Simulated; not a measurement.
# CaO (Lime, Fm-3m): thermal expansion from first principles

Wanted: α(T), C_P(T) and B(T) of CaO (Lime) in the quasi-harmonic approximation.

Measurements to reproduce:
- heat capacity C_P per formula unit 42.2 J/mol/K and bulk modulus 113 GPa near room temperature (given in “High-Throughput Prediction of Finite-Temperature Properties using the Quasi-Harmonic Approximation”, 2016, arXiv:1603.06924)

Main program and level: unnamed code; DFT LDA, scalar-relativistic, plane waves, PAW.

## 1. Starting point

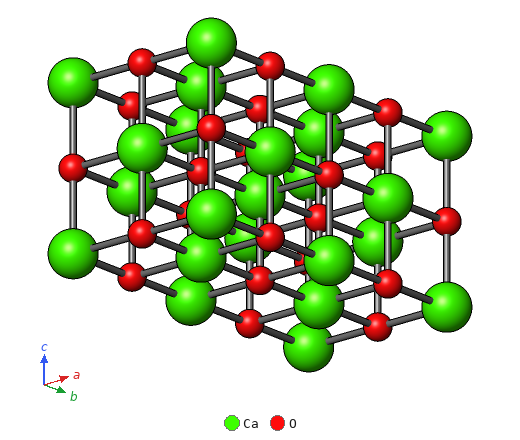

The cell as given, from a free direction (calcium green, oxygen red). 1×2×1 cells are drawn. This picture shows the conventional cell, with its axes. Some periodic images of atoms are drawn too.

## 2. Probe on a coarse mesh

Before spending time, one coarse run tells the gap and the pressure of the starting cell.

The input, input.yaml:

```yaml
crystal:
  lattice:
    - [0.0, 2.4065, 2.4065]
    - [2.4065, 0.0, 2.4065]
    - [2.4065, 2.4065, 0.0]
  atoms:
    - { symbol: Ca, position: [0.0, 0.0, 0.0] }
    - { symbol: O, position: [0.5, 0.5, 0.5] }
kpoints:
  mp_grid: { grid: [6, 6, 6] }
hamiltonian:
  xc: lda
scf:
  occupations: { method: gaussian, width: 0.1 }
output:
  forces: true
  stress: true
  eigenvalues: true
```

Command:

```
$ dft run input.yaml --threads 4 --pin off --max-ram 16384MiB --backend cpu --events-out ev --progress --plain --runs-dir out
```

Numbers of over 12 decimals in the logs are rounded to 6 here.

What it wrote:

```text
Engine: dft, aarch64-unknown-linux-gnu
Pseudopotentials: kind: paw
Pseudopotential: Ca, paw, valence charge 10, recommended cutoff 420 eV (normal), Ca.paw
Pseudopotential: O, paw, valence charge 6, recommended cutoff 420 eV (normal), O.paw
Functional definition: SPW92
  exchange = slater_x
  correlation = pw_c
Crystal: 2 atoms, lattice volume = 27.873 Å³
Basis set: ecut = 420 eV, 537 PW (Γ)
Bands: 12, of which v1, the nominal top of the filled ones, is band 8 counted from 1 (7 counted from 0)
Symmetry: 48 space group operations
Space group: Fm-3m (ITA 225), of the structure as read, at distance tolerance 3.0e-5 Å
k-points: 16 of 216
Non-local potential: Ca, projectors of the file, l = 0: 3, l = 1: 2, l = 2: 2
Non-local potential: O, projectors of the file, l = 0: 2, l = 1: 2, l = 2: 1
PAW form: soft (Blöchl's): semilocal exchange-correlation on the pseudo side does not see the compensation charge
PAW frozen core: Ca, regenerated for the run's functional, and the local potential with it (the file was generated under x = pbe(κ = 0.804, μ = 0.219515), c = pbe(β = 0.066725))
PAW frozen core: O, regenerated for the run's functional, and the local potential with it (the file was generated under x = pbe(κ = 0.804, μ = 0.219515), c = pbe(β = 0.066725))
PAW one-centre angular grid: Ca, 110 points (default); XC on 64 Gauss nodes
PAW one-centre angular grid: O, 110 points (default); XC on 64 Gauss nodes
Initial density: superposition of atomic densities (neutral atoms: chi_scale 0, normalization atom), corrected by the library's trained network
Initial wavefunctions: pseudopotential atomic-orbital guess
Functional: x = slater, c = lda
SCF iter   1: F=—  HF=-2331.614839 eV  |F-HF|=—  |Δ(HF+E_count)|=         —  Δρ=1.60e-2  dr2=6.97e-2  ethr=1.77e-3  ⟨swp⟩=6.8  Hψ=1305  notcnv=0
preconditioner: auto → none  [insulator: Δε(μ)=3.229 eV  Ē_g=17.769 eV  σ=0.100 eV  W_gap=1.00  n_scr=8 (ndim 8)  ℏωp=26.3 eV  f_vac=0.000  D(μ)=0.00/eV (n_scr^D=0)  ε∞_Penn≈3.2]
SCF iter   2: F=—  HF=-2331.596520 eV  |F-HF|=—  |Δ(HF+E_count)|=   1.83e-2  Δρ=3.68e-3  dr2=3.18e-3  ethr=4.36e-4  ⟨swp⟩=1.9  Hψ=349  notcnv=0
SCF iter   3: F=—  HF=-2331.595687 eV  |F-HF|=—  |Δ(HF+E_count)|=   8.33e-4  Δρ=1.09e-3  dr2=1.24e-4  ethr=1.99e-5  ⟨swp⟩=2.5  Hψ=289  notcnv=0
SCF iter   4: F=—  HF=-2331.595644 eV  |F-HF|=—  |Δ(HF+E_count)|=   4.28e-5  Δρ=1.37e-4  dr2=3.88e-6  ethr=7.74e-7  ⟨swp⟩=1.9  Hψ=252  notcnv=0
SCF iter   5: F=—  HF=-2331.595645 eV  |F-HF|=—  |Δ(HF+E_count)|=   9.17e-7  Δρ=1.89e-5  dr2=3.63e-8  ethr=2.42e-8  ⟨swp⟩=2.4  Hψ=326  notcnv=0
SCF iter   6: F=-2331.595645 eV  HF=-2331.595645 eV  |F-HF|=5.55e-9  |Δ(HF+E_count)|=   4.58e-9  Δρ=5.32e-6  dr2=6.27e-9  ethr=2.27e-10  ⟨swp⟩=2.0  Hψ=630  notcnv=0
SCF 1 converged in 6 iterations: F = -2331.595645 eV  dr2 = 6.27e-9
  greatest PAW one-centre occupation: 0.996 electrons in one spin orbital (limit 2), on the Ca atom at site 0 (counted from 0), in its partial waves of l = 0
SCF converged after 6 iterations
Free energy (F): -2331.595645 eV
Harris-Foulkes:  -2331.595645 eV  (|F-HF|=5.55e-9)
Internal energy: -2331.595645 eV  (E = F + TS)
E sigma→0 (E₀):  -2331.595645 eV
Fermi energy:    8.983737 eV
--- Per-component energies (eV) ---
  E_band       = -105.269770
  E_kinetic    = 453.449864
  E_local      = -894.814326  (includes V_loc(G=0)·N_el)
  E_nonlocal   = 116.720892
  E_hartree    = 293.695613
  E_xc         = -209.512001
  E_vxc        = -265.596607  (∫ρ·V_xc dr)
  E_paw        = -963.138356  (= ΣΔE_a)
  E_vpaw       = -102.421865  (= ΣTr[D̂ρ^β])
  E_aug_tail   = 0.002480  (compensation charges beyond the density's cutoff)
  E_ewald      = -1128.379897
  E_core_change = 0.380087  (= ΣΔE_core)
  E_smearing   = -0.000000  (= −TS)
  E_closure    = 0.000000  (closes the sum)
  Σ components = -2331.595645   (vs F -2331.595645, Δ=0.00e0)
--- Forces (eV/Å), atoms counted from 1 ---
  atom   1  Ca    -0.00000000     0.00000000     0.00000000
  atom   2  O      0.00000000    -0.00000000    -0.00000000
  max |Σ_I F_I| component: 2.26e-29 eV/Å
--- Stress (GPa, compression-positive) ---
       -7.385764       0.000000      -0.000000
       -0.000000      -7.385764       0.000000
       -0.000000       0.000000      -7.385764
  P = ⅓ Tr σ = -7.3858 GPa (-73.858 kbar)
--- Band table (eV; the first three rows and the last of 16) ---
  k-point 0: bands = [... 4 lower, -7.9608, 7.2399, 7.2399, 7.2399, 11.7717, 13.3572, 13.3572, 13.3572]
  k-point 1: bands = [... 4 lower, -7.5914, 6.3604, 6.8873, 6.8873, 12.8814, 13.3281, 13.8216, 13.8216]
  k-point 2: bands = [... 4 lower, -6.9973, 5.0828, 6.2903, 6.2903, 13.6539, 14.7892, 14.8929, 14.8929]
  k-point 15: bands = [... 4 lower, -7.4142, 6.0136, 6.1551, 6.4177, 12.1308, 14.8025, 15.5357, 16.7556]
```

Wall time 0.75 s (4 threads of Arm Neoverse V2, shared host); peak memory 0.24 GiB.

A gap read on the k-mesh alone can miss the band edges.

Numbers from this step:

- pressure: -7.386 GPa
- gap on the k-mesh: 3.488 eV
- volume per atom: 13.94 Å³

The start is under -7.4 GPa at this level and looks like an insulator or semiconductor on this mesh.

## 3. Finding the static equilibrium

The vibrations must be taken about the equilibrium of this functional, not about the starting cell, so the structure is relaxed.

input.yaml, the sections that differ from step 2:

```yaml
kpoints:
  mp_grid: { grid: [8, 8, 8] }
scf:
  occupations: { method: gaussian, width: 0.02 }
relax:
  adjacent_minimum: "off"
  f_tol: 0.005
  max_steps: 80
  cell: { stress_tol: 0.05 }
# crystal, hamiltonian, output: as in step 2
```

What it wrote:

```text
[...]
Crystal: 2 atoms, lattice volume = 27.873 Å³
Basis set: ecut = 420 eV, 537 PW (Γ)
Bands: 12, of which v1, the nominal top of the filled ones, is band 8 counted from 1 (7 counted from 0)
Symmetry: 48 space group operations
[...]
k-points: 29 of 512
[...]
SCF iter   1: F=—  HF=-2331.615304 eV  |F-HF|=—  |Δ(HF+E_count)|=         —  Δρ=1.62e-2  dr2=7.15e-2  ethr=1.77e-3  ⟨swp⟩=7.3  Hψ=2437  notcnv=0
[...]
SCF iter   6: F=-2331.596076 eV  HF=-2331.596076 eV  |F-HF|=1.61e-9  |Δ(HF+E_count)|=   6.21e-9  Δρ=2.89e-6  dr2=1.98e-9  ethr=1.35e-10  ⟨swp⟩=2.0  Hψ=1089  notcnv=0
SCF 1 converged in 6 iterations: F = -2331.596076 eV  dr2 = 1.98e-9
[...]
relax step   1: F+E_penalty+E_count = -2331.59607551 eV  Δ(F+E_penalty+E_count) = +0.000e0 eV  max|allowed force component| = 6.758e-29 eV/Å  Δτ_max = 0.0000 Å  P = -7.385 GPa  Ω = 27.873 Å³  (6 SCF iters, dr2 threshold 1.00e-7 eV, accepted)
Crystal: 2 atoms, lattice volume = 25.721 Å³
Basis set: ecut = 420 eV, 531 PW (Γ)
[...]
iter 1 solved again at ethr=2.03e-5 eV; its pass at ethr=3.10e-3 eV (dr2=3.25e-3 eV) is discarded
[...]
SCF iter   6: F=-2331.643220 eV  HF=-2331.643220 eV  |F-HF|=2.21e-10  |Δ(HF+E_count)|=   8.17e-8  Δρ=3.58e-6  dr2=1.05e-9  ethr=1.15e-9  ⟨swp⟩=2.2  Hψ=1160  notcnv=0
SCF 2 converged in 6 iterations: F = -2331.643220 eV  dr2 = 1.05e-9
relax step   2: F+E_penalty+E_count = -2331.64321977 eV  Δ(F+E_penalty+E_count) = -4.714e-2 eV  max|allowed force component| = 4.575e-29 eV/Å  Δτ_max = 0.0000 Å  P = +2.245 GPa  Ω = 25.721 Å³  energy of the carried Pulay correction = +8.206e-3 eV  (6 SCF iters, dr2 threshold 2.00e-7 eV, accepted)
Crystal: 2 atoms, lattice volume = 26.192 Å³
[...]
SCF iter   5: F=-2331.644296 eV  HF=-2331.644296 eV  |F-HF|=9.46e-10  |Δ(HF+E_count)|=   1.99e-7  Δρ=9.06e-6  dr2=7.29e-9  ethr=1.25e-9  ⟨swp⟩=5.0  Hψ=1654  notcnv=0
SCF 3 converged in 5 iterations: F = -2331.644296 eV  dr2 = 7.29e-9
relax step   3: F+E_penalty+E_count = -2331.64429595 eV  Δ(F+E_penalty+E_count) = -1.076e-3 eV  max|allowed force component| = 7.067e-30 eV/Å  Δτ_max = 0.0000 Å  P = -0.217 GPa  Ω = 26.192 Å³  energy of the carried Pulay correction = +6.352e-3 eV  (5 SCF iters, dr2 threshold 2.00e-7 eV, accepted)
[...]
relax step   4: F+E_penalty+E_count = -2331.64449013 eV  Δ(F+E_penalty+E_count) = -1.942e-4 eV  max|allowed force component| = 6.640e-30 eV/Å  Δτ_max = 0.0000 Å  P = -0.005 GPa  Ω = 26.150 Å³  energy of the carried Pulay correction = +6.517e-3 eV  (4 SCF iters, dr2 threshold 1.18e-7 eV, accepted)
[...]
relax step   5: F+E_penalty+E_count = -2331.63953460 eV  Δ(F+E_penalty+E_count) = +4.956e-3 eV  max|allowed force component| = 5.670e-30 eV/Å  Δτ_max = 0.0000 Å  P = -0.317 GPa  Ω = 26.150 Å³  stress off target by 3.17e-1 GPa  SCF on the basis re-selected at this cell (its energy is not comparable with the rows above)  (7 SCF iters)
[...]
relax step   6: F+E_penalty+E_count = -2331.63984193 eV  Δ(F+E_penalty+E_count) = -3.073e-4 eV  max|allowed force component| = 4.667e-30 eV/Å  Δτ_max = 0.0000 Å  P = -0.005 GPa  Ω = 26.088 Å³  energy of the carried Pulay correction = +2.449e-4 eV  (4 SCF iters, dr2 threshold 2.00e-7 eV, accepted)
[...]
SCF iter   1: F=—  HF=-2331.639762 eV  |F-HF|=—  |Δ(HF+E_count)|=         —  Δρ=1.26e-5  dr2=2.20e-8  ethr=2.30e-6  ⟨swp⟩=2.2  Hψ=3250  notcnv=0
eigensolver tolerance schedule: the retry pair's looser diagonalisation over-reported the residual by 16754.53 of it (diagonalisation noise at an unbounded share of the residual, at the tolerance the schedule requests for it); recorded, not acted on — ethr = c·dr2/N_el stays at c = 1.0e-1
[...]
SCF iter   2: F=—  HF=-2331.639763 eV  |F-HF|=—  |Δ(HF+E_count)|=   4.84e-7  Δρ=9.63e-6  dr2=2.21e-8  ethr=1.37e-10  ⟨swp⟩=2.7  Hψ=619  notcnv=0
[...]
SCF iter   5: F=-2331.639763 eV  HF=-2331.639763 eV  |F-HF|=1.77e-11  |Δ(HF+E_count)|=  3.09e-11  Δρ=2.88e-7  dr2=1.91e-11  ethr=1.00e-12  ⟨swp⟩=4.0  Hψ=1557  notcnv=0
SCF 7 converged in 5 iterations: F = -2331.639763 eV  dr2 = 1.91e-11
relax step   7: F+E_penalty+E_count = -2331.63976252 eV  Δ(F+E_penalty+E_count) = +7.941e-5 eV  max|allowed force component| = 2.597e-30 eV/Å  Δτ_max = 0.0000 Å  P = -0.013 GPa  Ω = 26.088 Å³  stress off target by 1.33e-2 GPa  SCF on the basis re-selected at this cell (its energy is not comparable with the rows above)  (5 SCF iters)
[...]
SCF converged after 5 iterations
Free energy (F): -2331.639763 eV
[...]
Internal energy: -2331.639763 eV  (E = F + TS)
E sigma→0 (E₀):  -2331.639763 eV
Fermi energy:    9.719490 eV
[...]
--- Stress (GPa, compression-positive) ---
       -0.013280      -0.000000       0.000000
       -0.000000      -0.013280      -0.000000
       -0.000000      -0.000000      -0.013280
  P = ⅓ Tr σ = -0.0133 GPa (-0.133 kbar)
--- Band table (eV; the first three rows and the last of 29) ---
  k-point 0: bands = [... 4 lower, -7.3329, 7.9942, 7.9942, 7.9942, 13.0820, 14.2641, 14.2641, 14.2641]
  k-point 1: bands = [... 4 lower, -7.0274, 7.4263, 7.7553, 7.7553, 13.7751, 14.2279, 14.5546, 14.5546]
  k-point 2: bands = [... 4 lower, -6.4527, 6.3508, 7.2491, 7.2491, 14.3151, 15.2627, 15.3205, 15.3205]
  k-point 28: bands = [... 4 lower, -6.5542, 6.5873, 6.9268, 6.9268, 14.3820, 14.3820, 16.8145, 17.9641]
--- Relaxed structure (5 steps of the walk, 5 accepted, 2 SCFs on fresh bases) ---
  F+E_penalty+E_count = -2331.63976252 eV   max|allowed force component| = 2.597e-30 eV/Å   (the final SCF, on the basis selected at the relaxed cell)
  cell:  # Å, volume = 26.0881 Å³
    - [0, 2.353988, 2.353988]
    - [2.353988, 0, 2.353988]
    - [2.353988, 2.353988, 0]
  atoms:
    - { symbol: Ca, position: [0, 0, 0] }
    - { symbol: O, position: [0.5, 0.5, 0.5] }
```

Elapsed: 1.7 s, on 4 threads; peak memory 0.27 GiB; 5 s of CPU time.

The steps of the relaxation:

| step | energy less that of the first step (eV) | largest force component (eV/Å) | pressure (GPa) | volume (Å³) |
| --- | --- | --- | --- | --- |
| 1 | 0.0000 | 0.0000 | -7.38 | 27.87 |
| 2 | -0.0471 | 0.0000 | 2.25 | 25.72 |
| 3 | -0.0482 | 0.0000 | -0.22 | 26.19 |
| 4 | -0.0484 | 0.0000 | -0.01 | 26.15 |
| 5* | -0.0435 | 0.0000 | -0.32 | 26.15 |
| 6 | -0.0438 | 0.0000 | 0.00 | 26.09 |
| 7* | -0.0437 | 0.0000 | -0.01 | 26.09 |

Relaxation steps marked * repeat the geometry before them on a plane-wave basis chosen anew for their cell, so energy and pressure can jump there.

Forces are held to the 48 operations that the run works with; a distortion that breaks them can't arise in this run.

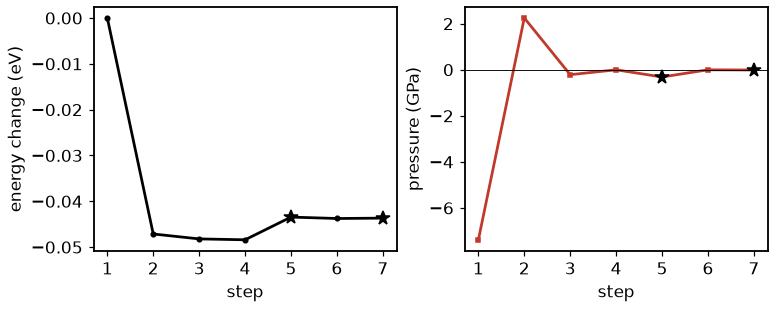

Energy and pressure along the relaxation. Stars mark steps on a basis chosen anew.

| conventional cell, symmetrised | before | after | change |
| --- | --- | --- | --- |
| a (Å) | 4.813 | 4.708 | -2.2 % |
| b (Å) | 4.813 | 4.708 | -2.2 % |
| c (Å) | 4.813 | 4.708 | -2.2 % |
| volume (Å³/atom) | 13.94 | 13.04 | -6.4 % |

The relaxed structure:

```xyz
2
Lattice="0.0000 2.3540 2.3540 2.3540 0.0000 2.3540 2.3540 2.3540 0.0000" Properties=species:S:1:pos:R:3 pbc="T T T"
Ca    0.0000    0.0000    0.0000
O     2.3540    2.3540    2.3540
```

This step gave:

```yaml
pressure: -0.01328 GPa
gap_on_the_k_mesh: 3.451 eV
volume_per_atom: 13.04 Å³
```

The relaxation ends with a pressure of -0.01 GPa.

## 4. Relaxing to small residual forces and stress

The relaxation is repeated with tighter thresholds on force and stress, since phonons are sensitive to what is left; a change of mesh or smearing in the input moves the cell too.

input.yaml, the sections that differ from step 3:

```yaml
crystal:
  lattice:
    - [0.0, 2.3539881328, 2.3539881328]
    - [2.3539881328, 0.0, 2.3539881328]
    - [2.3539881328, 2.3539881328, 0.0]
  atoms:
    - { symbol: Ca, position: [0.0, 0.0, 0.0] }
    - { symbol: O, position: [0.5, 0.5, 0.5] }
scf:
  occupations: { method: fixed }
relax:
  adjacent_minimum: "off"
  f_tol: 0.001
  max_steps: 60
  cell: { stress_tol: 0.01 }
# kpoints, hamiltonian, output: as in step 3
```

What it wrote:

```text
[...]
Crystal: 2 atoms, lattice volume = 26.088 Å³
Basis set: ecut = 420 eV, 531 PW (Γ)
Bands: 12, of which v1, the nominal top of the filled ones, is band 8 counted from 1 (7 counted from 0)
Symmetry: 48 space group operations
[...]
k-points: 29 of 512
[...]
k-point 28: bands = [... 4 lower, -6.5528, 6.5884, 6.9281, 6.9281, 14.3836, 14.3836, 16.8166, 17.9662]
--- Relaxed structure (2 steps of the walk, 2 accepted, 1 SCFs on fresh bases) ---
[...]
cell:  # Å, volume = 26.0853 Å³
    - [0, 2.353903, 2.353903]
    - [2.353903, 0, 2.353903]
    - [2.353903, 2.353903, 0]
  atoms:
    - { symbol: Ca, position: [0, 0, 0] }
    - { symbol: O, position: [0.5, 0.5, 0.5] }
[key lines of the parts left out:]
SCF converged after 5 iterations
Free energy (F): -2331.639774 eV
Fermi energy:    7.995496 eV
P = ⅓ Tr σ = 0.0007 GPa (0.007 kbar)
```

The job ended after 0.72 s (4 threads; peak memory 0.26 GiB).

Little changed from the start: no atom moved by 0.005 Å and no cell edge by 0.1 %.

Numbers from this step:

- pressure: 7.43e-4 GPa
- gap on the k-mesh: 3.450 eV

The residual pressure is 7.4e-4 GPa, small enough for phonons.

(Continued in part 2 of 4.)

[Logs are printed without paths, hosts, clocks, repeated set-up lines and the standing remarks that a program may print on its own settings, such as how far it seeks lower states.]

[Hosts, paths, dates, database ids (printed as entryN), source tags and the programs' standing remarks are cut or masked in the printed files.]

[A step with changed settings may run another functional than the one named; its input shows which.]
